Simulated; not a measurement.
# Migration of O in Si, part 2 of 3

How high is the barrier in Si when interstitial O hops to an equivalent place? Supercell of 32 sites; relaxed ends, then a climbing-image band.

DFT PBEsol, scalar-relativistic, plane waves, PAW. Earlier steps stand in the parts before.

## (8) Relaxing the first end

The supercell's rows are 1 -3 1; -3 1 1; 1 1 -3 in vectors of the relaxed cell. Atom 33 is the O that will move.

Contents of input.yaml:

```yaml
crystal:
  lattice:
    - [-5.4338342764, 5.4338342764, -5.4338342764]
    - [5.4338342764, -5.4338342764, -5.4338342764]
    - [-5.4338342764, -5.4338342764, 5.4338342764]
  atoms:
    - { symbol: Si, position: [0.5, 0.0, 0.25] }
    - { symbol: Si, position: [0.25, 1.0, 0.5] }
    - { symbol: Si, position: [1.0, 1.0, 0.75] }
    - { symbol: Si, position: [0.75, 0.75, 0.25] }
    - { symbol: Si, position: [0.75, 1.0, 1.0] }
    - { symbol: Si, position: [0.5, 0.75, 0.5] }
    - { symbol: Si, position: [0.25, 0.75, 0.75] }
    - { symbol: Si, position: [0.0, 0.5, 0.25] }
    - { symbol: Si, position: [1.0, 0.75, 1.0] }
    - { symbol: Si, position: [0.75, 0.5, 0.5] }
    - { symbol: Si, position: [0.5, 0.5, 0.75] }
    - { symbol: Si, position: [0.25, 0.25, 0.25] }
    - { symbol: Si, position: [0.25, 0.5, 0.0] }
    - { symbol: Si, position: [1.0, 0.25, 0.5] }
    - { symbol: Si, position: [0.75, 0.25, 0.75] }
    - { symbol: Si, position: [0.5, 0.25, 0.0] }
    - { symbol: Si, position: [0.75, 0.25, 0.5] }
    - { symbol: Si, position: [0.5, 0.25, 0.75] }
    - { symbol: Si, position: [0.25, 0.25, 0.0] }
    - { symbol: Si, position: [0.0, 0.0, 0.5] }
    - { symbol: Si, position: [0.0, 0.25, 0.25] }
    - { symbol: Si, position: [0.75, 0.0, 0.75] }
    - { symbol: Si, position: [0.5, 0.0, 0.0] }
    - { symbol: Si, position: [0.25, 0.75, 0.5] }
    - { symbol: Si, position: [0.25, 0.0, 0.25] }
    - { symbol: Si, position: [0.0, 0.75, 0.75] }
    - { symbol: Si, position: [0.75, 0.75, 0.0] }
    - { symbol: Si, position: [0.5, 0.5, 0.5] }
    - { symbol: Si, position: [0.5, 0.75, 0.25] }
    - { symbol: Si, position: [0.25, 0.5, 0.75] }
    - { symbol: Si, position: [0.0, 0.5, 0.0] }
    - { symbol: Si, position: [0.75, 0.5, 0.25] }
    - { symbol: O, position: [-0.0126860392, 0.003188299, -0.0090145431] }
basis:
  ecutwfc: 420
  xc_grid: 2
kpoints:
  mp_grid: { grid: [2, 2, 2], shift: [0.5, 0.5, 0.5] }
hamiltonian:
  xc: pbesol
scf:
  occupations: { method: gaussian, width: 0.02 }
output:
  forces: true
  stress: false
  eigenvalues: true
  write_density: true
  write_potential: true
  elf: true
  volumetric_format: npy
relax:
  adjacent_minimum: "off"
  f_tol: 0.02
  max_steps: 60
```

The run is started by

```bash
$ dft run input.yaml --threads 8 --pin off --max-ram 20480MiB --backend cpu --events-out ev --progress --plain --runs-dir out
```

What it wrote, shortened:

```text
Warning: RAYON_NUM_THREADS=8 ignored (pool sized by the plan → 8); use --threads N
[...]
Pseudopotentials: kind: paw
Pseudopotential: Si, paw, valence charge 4, recommended cutoff 420 eV (normal), Si.paw
Pseudopotential: O, paw, valence charge 6, recommended cutoff 420 eV (normal), O.paw
Functional definition: PBEsol
[...]
Crystal: 33 atoms, lattice volume = 641.770 Å³
[...]
relax step  14: F+E_penalty+E_count = -20445.84562711 eV  Δ(F+E_penalty+E_count) = +7.007e-4 eV  max|allowed force component| = 6.004e-2 eV/Å  Δτ_max = 0.0182 Å  (7 SCF iters, rejected (line search))
[...]
relax step  15: F+E_penalty+E_count = -20445.84695519 eV  Δ(F+E_penalty+E_count) = -6.274e-4 eV  max|allowed force component| = 1.439e-2 eV/Å  Δτ_max = 0.0091 Å  (7 SCF iters, accepted)
SCF converged after 7 iterations
Free energy (F): -20445.846955 eV
[...]
E sigma→0 (E₀):  -20445.845848 eV
Entropy (-TS):   -0.002215 eV (-0.067 meV/atom)
Fermi energy:    6.265293 eV
[...]
```

## (9) More of the same log: O interstitial, charge +0, atoms relaxed

Output, continued:

```text
  E_paw        = -16117.302269  (= ΣΔE_a)
  E_vpaw       = -113.456238  (= ΣTr[D̂ρ^β])
  E_aug_tail   = 0.002597  (compensation charges beyond the density's cutoff)
  E_ewald      = -3816.904470
  E_core_change = 1.045229  (= ΣΔE_core)
  E_smearing   = -0.002215  (= −TS)
  E_closure    = 0.000000  (closes the sum)
  Σ components = -20445.846955   (vs F -20445.846955, Δ=0.00e0)
--- Forces (eV/Å), atoms counted from 1 ---
  atom   1  Si    -0.00441918    -0.00326182     0.00325213
  atom   2  Si    -0.00337285     0.00460133    -0.00542129
  atom   3  Si     0.01111400     0.00564699    -0.01018449
  atom   4  Si    -0.00104754    -0.00077521    -0.00370878
  atom   5  Si     0.01431035    -0.01000345     0.01303907
  atom   6  Si    -0.00290687    -0.00325669    -0.00159784
  atom   7  Si    -0.00086886    -0.00058153    -0.00081159
  atom   8  Si     0.00199651     0.00044322     0.00154134
  atom   9  Si     0.00371970    -0.00624515    -0.00677298
  atom  10  Si     0.00257984     0.00458376    -0.00044288
  atom  11  Si     0.00378295     0.00094322     0.00437071
  atom  12  Si     0.01049958     0.01287042     0.00880390
  atom  13  Si     0.00107207     0.00083723    -0.00064055
  atom  14  Si    -0.00146481    -0.00301126     0.00124377
  atom  15  Si    -0.00434980    -0.00076072     0.00106071
  atom  16  Si    -0.00277285     0.00078291    -0.00304043
  atom  17  Si     0.00364951     0.00398992    -0.00210721
  atom  18  Si     0.00517658    -0.00194841     0.00429192
  atom  19  Si    -0.00450112    -0.00010789    -0.00478031
  atom  20  Si    -0.00430306    -0.00787583     0.01439527
  atom  21  Si    -0.00353319    -0.00599826     0.00062526
  atom  22  Si     0.00133757     0.00182849     0.00191371
  atom  23  Si    -0.00447918     0.00979793    -0.01090184
  atom  24  Si     0.00274611     0.00157438     0.00044709
  atom  25  Si    -0.00556384     0.00031079     0.00044795
  atom  26  Si    -0.00407548    -0.00287514     0.00065077
  atom  27  Si    -0.00384039    -0.00167838    -0.00226410
  atom  28  Si    -0.00004022    -0.00159546    -0.00020645
  atom  29  Si     0.00200766     0.00075537     0.00172567
  atom  30  Si    -0.00498058    -0.00019575     0.00017394
  atom  31  Si    -0.00226878    -0.00024985    -0.00227156
  atom  32  Si    -0.00362109    -0.00022938    -0.00041330
  atom  33  O     -0.00154439     0.00168164    -0.00240289
  max |Σ_I F_I| component: 3.83e-5 eV/Å
--- Band table (eV) ---
  k-point 0: bands = ["-14.0473", "-4.9670", "-4.9604", "-4.9369", "-4.4985", "-3.7740", "-3.6852", "-3.0640", "-3.0629", "-3.0222", "-2.9962", "-2.9663", "-2.9661", "-2.9541", "-2.8854", "-2.8779", "-2.4077", "-1.0944", "-1.0124", "-0.3660", "-0.2042", "-0.2024", "-0.1280", "-0.1248", "-0.1216", "-0.0843", "0.0446", "0.0516", "0.2721", "1.0858", "1.1103", "1.2398", "2.3732", "2.3908", "2.3965", "2.4490", "2.6295", "2.6379", "2.7071", "2.7195", "2.7216", "2.7637", "2.7711", "2.8381", "3.1388", "3.1565", "3.3133", "3.6045", "3.9717", "3.9955", "4.0060", "4.0483", "4.0555", "4.0983", "4.1313", "4.1413", "4.2795", "4.6550", "4.8702", "4.9179", "5.4735", "5.4774", "5.5169", "5.5189", "5.5787", "5.6957", "6.2451", "6.3099", "7.5884", "7.6016", "7.6635", "7.6881", "7.6900", "7.7061", "7.7948", "7.8062", "7.8821", "7.8959", "8.0308", "8.1293", "8.3144", "8.3230", "8.3691", "8.8815", "9.6887", "9.6961", "9.7302", "9.7708", "9.7813", "9.8992", "10.1527", "10.1553", "10.5515", "10.5664", "10.5988", "10.6499", "10.6809", "10.6821", "10.7254", "10.7331"]
[... 3 lines left out ...]
--- Relaxed structure (15 steps of the walk, 12 accepted, 0 SCFs on fresh bases) ---
  F+E_penalty+E_count = -20445.84695519 eV   max|allowed force component| = 1.439e-2 eV/Å
  atoms:
    - { symbol: Si, position: [0.5007298457251855, 0.001318953982430593, 0.24735253879348035] }
    - { symbol: Si, position: [0.2472683183390378, 1.0013350825915537, 0.5009102027242645] }
    - { symbol: Si, position: [0.998791329181081, 1.0054939406359882, 0.7892171883890482] }
    - { symbol: Si, position: [0.7518843112967031, 0.753995216283577, 0.25400534100590005] }
    - { symbol: Si, position: [0.7893093473006232, 1.0055585034400325, 0.9989350489099276] }
    - { symbol: Si, position: [0.47877682917081155, 0.7284193274867223, 0.4788614958587707] }
    - { symbol: Si, position: [0.2538964996099359, 0.754012000877614, 0.7520268037382198] }
    - { symbol: Si, position: [-0.001438658253355804, 0.49872819651015493, 0.25435409223135663] }
    - { symbol: Si, position: [0.9998065910442289, 0.7342154451573331, 0.9999182521143666] }
    - { symbol: Si, position: [0.7469151337062867, 0.5009261048250895, 0.49933756425410725] }
    - { symbol: Si, position: [0.4992314287956936, 0.500947424990463, 0.7470638522799995] }
    - { symbol: Si, position: [0.21779841964064942, 0.22483295360176897, 0.21793872412458895] }
    - { symbol: Si, position: [0.25417575766567546, 0.49866413334065274, -0.001349681924194282] }
    - { symbol: Si, position: [0.9992341069896004, 0.25004044813680826, 0.5183898257006982] }
    - { symbol: Si, position: [0.7446926743373845, 0.2446526333167457, 0.7447776575784928] }
    - { symbol: Si, position: [0.5182647431576499, 0.2500004783815824, -0.0006621404428644728] }
    - { symbol: Si, position: [0.7464724037459205, 0.2517006701596152, 0.49999319932691416] }
    - { symbol: Si, position: [0.49993451599126176, 0.2517293825752249, 0.7466240905176751] }
    - { symbol: Si, position: [0.2771555117293424, 0.25989019581346257, 0.0007313351660023677] }
    - { symbol: Si, position: [-0.00042753517339499947, -0.00040434082844625907, 0.5142547208189585] }
    - { symbol: Si, position: [0.0006586267563611983, 0.25996185483872036, 0.2773214037218912] }
    - { symbol: Si, position: [0.7184745122618498, -0.01943846781036709, 0.71856664056986] }
    - { symbol: Si, position: [0.5141584526111102, -0.0004581629783251828, -0.0003387156563086635] }
    - { symbol: Si, position: [0.24547418623162248, 0.7505384208352168, 0.49878520128951015] }
    - { symbol: Si, position: [0.24508827644424971, -0.005498555573113064, 0.24523812118812063] }
    - { symbol: Si, position: [4.761669593560808e-5, 0.7468789675838493, 0.753688675160421] }
    - { symbol: Si, position: [0.753594491814578, 0.7468804016555557, 0.00016953395387462504] }
    - { symbol: Si, position: [0.4859900540449974, 0.4834744079198189, 0.4861107066459801] }
    - { symbol: Si, position: [0.4986217831275412, 0.7505168501638748, 0.24552796892069478] }
    - { symbol: Si, position: [0.2528384806736352, 0.5045878657127959, 0.7524819679282376] }
    - { symbol: Si, position: [-1.9286021851194768e-5, 0.48483257846166583, 0.0001242021951281258] }
    - { symbol: Si, position: [0.7523465672835049, 0.5045677724743101, 0.2529571675480217] }
    - { symbol: O, position: [-0.002431375123854218, 0.0802876144376252, -0.00232752773114292] }
```

It took 62 s on 8 threads of Intel Xeon 6975P-C (Granite Rapids), shared host; peak memory 1.6 GiB.

Step by step:

| step | energy from step 1 (eV/cell) | largest force component (eV/Å) |
| --- | --- | --- |
| 1 | 0.0000 | 0.8105 |
| 2 | -0.2350 | 1.0981 |
| 3 | -0.6835 | 0.8126 |
| 4 | -0.8605 | 0.8641 |
| 5 | -1.1500 | 0.3441 |
| 6 | -1.2735 | 0.2944 |
| 7 | -1.3022 | 0.1661 |
| 8 | -1.3144 | 0.0495 |
| 9 | -1.3181 | 0.0648 |
| 10x | -1.3115 | 0.4022 |
| 11 | -1.3329 | 0.0765 |
| 12x | -1.3284 | 0.1911 |
| 13 | -1.3368 | 0.0288 |
| 14x | -1.3361 | 0.0600 |
| 15 | -1.3375 | 0.0144 |

Step 1 is the start. 3 steps were tried and not accepted (marked x).

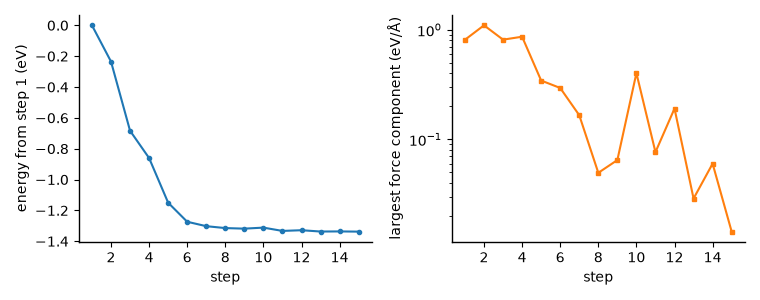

How energy and force went from step to step.

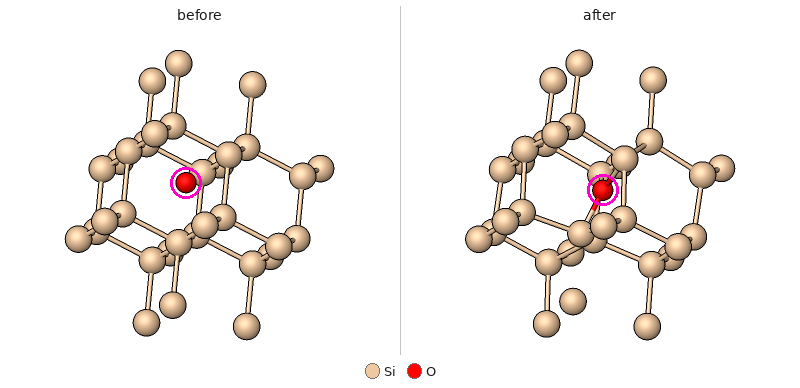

The structure before (left) and after (right), drawn at the same scale. Each atom of the cell is drawn once, at one copy chosen for all pictures, so bonds across the cell's faces may be missing.

Largest move: O33, 0.68 Å.

The maps below use the cell's axes, with the origin moved to put the defect at the centre.

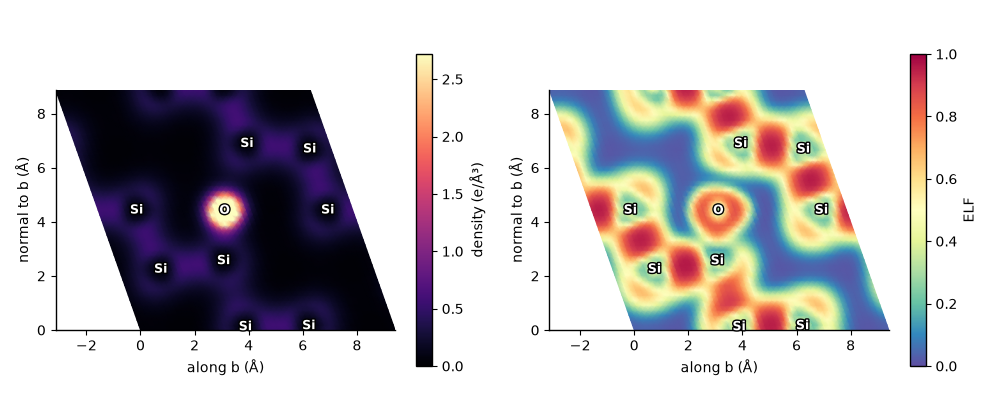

Density (left) and ELF (right) in a lattice plane of the grid's cell (edges 9.41 and 9.41 Å, at 0.498 of the third edge), which holds Si and O. Only atoms in the plane are labelled; the density scale stops at 2.72 e/Å³. Both are smooth fields of the valence electrons: close to the nuclei they are not physical.

The highest ELF values outside the cores: 0.96 on the Si–Si line, 1.2 Å from Si; 0.86 beside O, off the lines to its neighbours, 0.6 Å from O; 0.84 in the shell around O, 0.6 Å from O.

## (10) The band, a jump of 0.82 Å

The first end is the relaxed cell above; the second is its image under a symmetry operation of the host.

Contents of input.yaml:

```yaml
crystal:
  lattice:
    - [-5.4338342764, 5.4338342764, -5.4338342764]
    - [5.4338342764, -5.4338342764, -5.4338342764]
    - [-5.4338342764, -5.4338342764, 5.4338342764]
  atoms:
    - { symbol: Si, position: [0.5010403178, 0.0010403048, 0.2475627706] }
    - { symbol: Si, position: [0.2475787904, 1.0010564334, 0.5011204345] }
    - { symbol: Si, position: [0.9991018012, 1.0052152915, 0.7894274202] }
    - { symbol: Si, position: [0.7521947834, 0.7537165671, 0.2542155728] }
    - { symbol: Si, position: [0.7896198194, 1.0052798543, 0.9991452807] }
    - { symbol: Si, position: [0.4790873012, 0.7281406783, 0.4790717276] }
    - { symbol: Si, position: [0.2542069717, 0.7537333517, 0.7522370355] }
    - { symbol: Si, position: [-0.0011281862, 0.4984495474, 0.254564324] }
    - { symbol: Si, position: [1.0001170631, 0.733936796, 1.0001284839] }
    - { symbol: Si, position: [0.7472256058, 0.5006474557, 0.499547796] }
    - { symbol: Si, position: [0.4995419009, 0.5006687758, 0.7472740841] }
    - { symbol: Si, position: [0.2181088917, 0.2245543045, 0.2181489559] }
    - { symbol: Si, position: [0.2544862297, 0.4983854842, -0.0011394502] }
    - { symbol: Si, position: [0.9995445791, 0.249761799, 0.5186000575] }
    - { symbol: Si, position: [0.7450031464, 0.2443739842, 0.7449878893] }
    - { symbol: Si, position: [0.5185752152, 0.2497218292, -0.0004519087] }
    - { symbol: Si, position: [0.7467828758, 0.251422021, 0.5002034311] }
    - { symbol: Si, position: [0.5002449881, 0.2514507334, 0.7468343223] }
    - { symbol: Si, position: [0.2774659838, 0.2596115467, 0.0009415669] }
    - { symbol: Si, position: [-0.0001170631, -0.00068299, 0.5144649526] }
    - { symbol: Si, position: [0.0009690988, 0.2596832057, 0.2775316355] }
    - { symbol: Si, position: [0.7187849843, -0.019717117, 0.7187768723] }
    - { symbol: Si, position: [0.5144689247, -0.0007368121, -0.0001284839] }
    - { symbol: Si, position: [0.2457846583, 0.7502597717, 0.4989954331] }
    - { symbol: Si, position: [0.2453987485, -0.0057772047, 0.245448353] }
    - { symbol: Si, position: [0.0003580888, 0.7466003184, 0.7538989069] }
    - { symbol: Si, position: [0.7539049639, 0.7466017525, 0.0003797657] }
    - { symbol: Si, position: [0.4863005261, 0.4831957588, 0.4863209384] }
    - { symbol: Si, position: [0.4989322552, 0.750238201, 0.2457382007] }
    - { symbol: Si, position: [0.2531489527, 0.5043092166, 0.7526921997] }
    - { symbol: Si, position: [0.000291186, 0.4845539293, 0.000334434] }
    - { symbol: Si, position: [0.7526570393, 0.5042891233, 0.2531673993] }
    - { symbol: O, position: [-0.0021209031, 0.0800089653, -0.002117296] }
basis:
  ecutwfc: 420
  xc_grid: 2
kpoints:
  mp_grid: { grid: [2, 2, 2], shift: [0.5, 0.5, 0.5] }
hamiltonian:
  xc: pbesol
scf:
  occupations: { method: gaussian, width: 0.02 }
output:
  forces: true
neb:
  images: 5
  f_tol: 0.05
  max_iterations: 70
  order_check: false
  final_atoms:
    - { symbol: Si, position: [0.4989322552, -0.0013059458, 0.2531940545] }
    - { symbol: Si, position: [0.2531489527, 0.9988397362, 0.500456753] }
    - { symbol: Si, position: [1.0009690988, 0.9912858931, 0.7234374633] }
    - { symbol: Si, position: [0.7467828758, 0.7453608548, 0.2465794447] }
    - { symbol: Si, position: [0.7187849843, 0.9885021013, 1.000008112] }
    - { symbol: Si, position: [0.5144689247, 0.7652057368, 0.5145974086] }
    - { symbol: Si, position: [0.2457846583, 0.7455248866, 0.7467892252] }
    - { symbol: Si, position: [0.0003580888, 0.5037577703, 0.2464591818] }
    - { symbol: Si, position: [1.000291186, 0.7657372567, 0.9999567521] }
    - { symbol: Si, position: [0.7526570393, 0.498367916, 0.49948964] }
    - { symbol: Si, position: [0.5002449881, 0.4987942546, 0.7534106658] }
    - { symbol: Si, position: [0.2774659838, 0.2678544371, 0.2765244169] }
    - { symbol: Si, position: [0.2453987485, 0.5011759532, -4.96045e-05] }
    - { symbol: Si, position: [0.9998829369, 0.2505659269, 0.4854179843] }
    - { symbol: Si, position: [0.7539049639, 0.2573032114, 0.7535251982] }
    - { symbol: Si, position: [0.4863005261, 0.2531047673, -2.04123e-05] }
    - { symbol: Si, position: [0.7521947834, 0.2484782162, 0.4979792106] }
    - { symbol: Si, position: [0.4995419009, 0.248873125, 0.7522678168] }
    - { symbol: Si, position: [0.2181088917, 0.2435545873, -4.00642e-05] }
    - { symbol: Si, position: [-0.0004554209, -0.0002172199, 0.4809445216] }
    - { symbol: Si, position: [-0.0008981988, 0.2438865098, 0.2096743811] }
    - { symbol: Si, position: [0.7896198194, 0.0343399651, 0.7904745387] }
    - { symbol: Si, position: [0.4790873012, 0.0009466229, 1.55736e-05] }
    - { symbol: Si, position: [0.2542069717, 0.7504736199, 0.5019699362] }
    - { symbol: Si, position: [0.2544862297, 0.0061007455, 0.2556256799] }
    - { symbol: Si, position: [-0.0011281862, 0.7504222665, 0.7443074898] }
    - { symbol: Si, position: [0.7450031464, 0.7506291622, 1.52571e-05] }
    - { symbol: Si, position: [0.5185752152, 0.518853386, 0.5190271239] }
    - { symbol: Si, position: [0.5010403178, 0.750000013, 0.2534775472] }
    - { symbol: Si, position: [0.2475787904, 0.496522357, 0.7464583559] }
    - { symbol: Si, position: [0.0001170631, 0.5161802671, -1.14208e-05] }
    - { symbol: Si, position: [0.7472256058, 0.4965781501, 0.2476778097] }
    - { symbol: O, position: [-0.0021209031, 0.1678701317, -3.6071e-06] }
```

The run is started by

```bash
$ dft run input.yaml --threads 8 --pin off --max-ram 20480MiB --backend cpu --events-out ev --progress --plain --runs-dir out
```

What it wrote, shortened:

```text
Warning: neb: disabling space-group detection — the band's intermediate images generally break the endpoint symmetry, so no spatial operation reduces the k-mesh or symmetrises the density, except that a semilocal band can use its path's symmetry ahead of convergence; time reversal is [...]
Warning: RAYON_NUM_THREADS=8 ignored (pool sized by the plan → 8); use --threads N
[...]
[... 3 set-up lines as earlier in the session ...]
[...]
k-points: 4 of 8 (time reversal used)
[...]
SCF iter   1: F=—  HF=-20445.932666 eV  |F-HF|=—  |Δ(HF+E_count)|=         —  Δρ=6.08e-3  dr2=3.92e-1  ethr=1.77e-3  ⟨swp⟩=6.8  Hψ=1885  notcnv=0  defer=57
[...]
NSCF: frozen V_eff on 4 k-points
NEB image 6
[...]
NSCF: frozen V_eff on 4 k-points
NEB end point (image 0): max|allowed force component| = 1.447e-2 eV/Å (the criterion of neb.relax_end_points is 1.000e-2)
NEB end point (image 6): max|allowed force component| = 1.447e-2 eV/Å (the criterion of neb.relax_end_points is 1.000e-2)
NEB image 1
[...]
NEB image 2
[...]
NEB image 3
[...]
SCF iter   6: F=—  HF=-20445.371778 eV  |F-HF|=—  |Δ(HF+E_count)|=   1.99e-4  Δρ=2.44e-5  dr2=3.61e-6  ethr=7.32e-8  ⟨swp⟩=3.0  Hψ=670  notcnv=0  defer=97
```

## (11) More of the same log: climbing-image band for the jump of O by 0.82 Å

The log, continued, shortened:

```text
SCF iter   7: F=-20445.371780 eV  HF=-20445.371780 eV  |F-HF|=6.85e-8  |Δ(HF+E_count)|=   1.76e-6  Δρ=3.86e-6  dr2=8.97e-8  ethr=7.46e-11  ⟨swp⟩=3.0  Hψ=1436  notcnv=0
[...]
NEB image 4
[...]
NEB image 5
[...]
SCF iter   7: F=-20445.703334 eV  HF=-20445.703334 eV  |F-HF|=1.91e-9  |Δ(HF+E_count)|=   5.51e-7  Δρ=2.37e-6  dr2=4.92e-8  ethr=7.46e-11  ⟨swp⟩=3.0  Hψ=1428  notcnv=0
[...]
NEB iter   1: max|band force component| = 4.361e-1 eV/Å  barrier→ = 0.4752 eV  barrier← = 0.4752 eV  CI = image 3  Δτ_max = 0.0379 Å  (55 SCF iters)
[...]
WARN: NEB end point (image 0): the path dips 2.641789 eV below it before the top, so the barrier from the dip is that much higher. The path crosses a lower well, or the end point is a saddle point, which neb.relax_end_points tests for
[...]
    - { symbol: Si, position: [0.7464606469363081, 0.7480252032429716, -1.9463395580187693e-5] }
    - { symbol: Si, position: [0.5127781221410317, 0.512229767767853, 0.51185686462429] }
    - { symbol: Si, position: [0.5016868681828749, 0.7507877935022081, 0.25386077962727394] }
    - { symbol: Si, position: [0.2478059263608201, 0.49690675683770585, 0.7460986698501659] }
    - { symbol: Si, position: [0.001378064869422213, 0.5119892436802834, -1.9743823451545683e-5] }
    - { symbol: Si, position: [0.7530504057796577, 0.5001569556076967, 0.25092493094593127] }
    - { symbol: O, position: [-0.03054637354576146, 0.13894382693456636, -1.9172426738836568e-5] }
```

Wall time 13 min (8 threads of Intel Xeon 6975P-C (Granite Rapids), shared host); peak memory 3.9 GiB.

(Continued in part 3 of 3.)
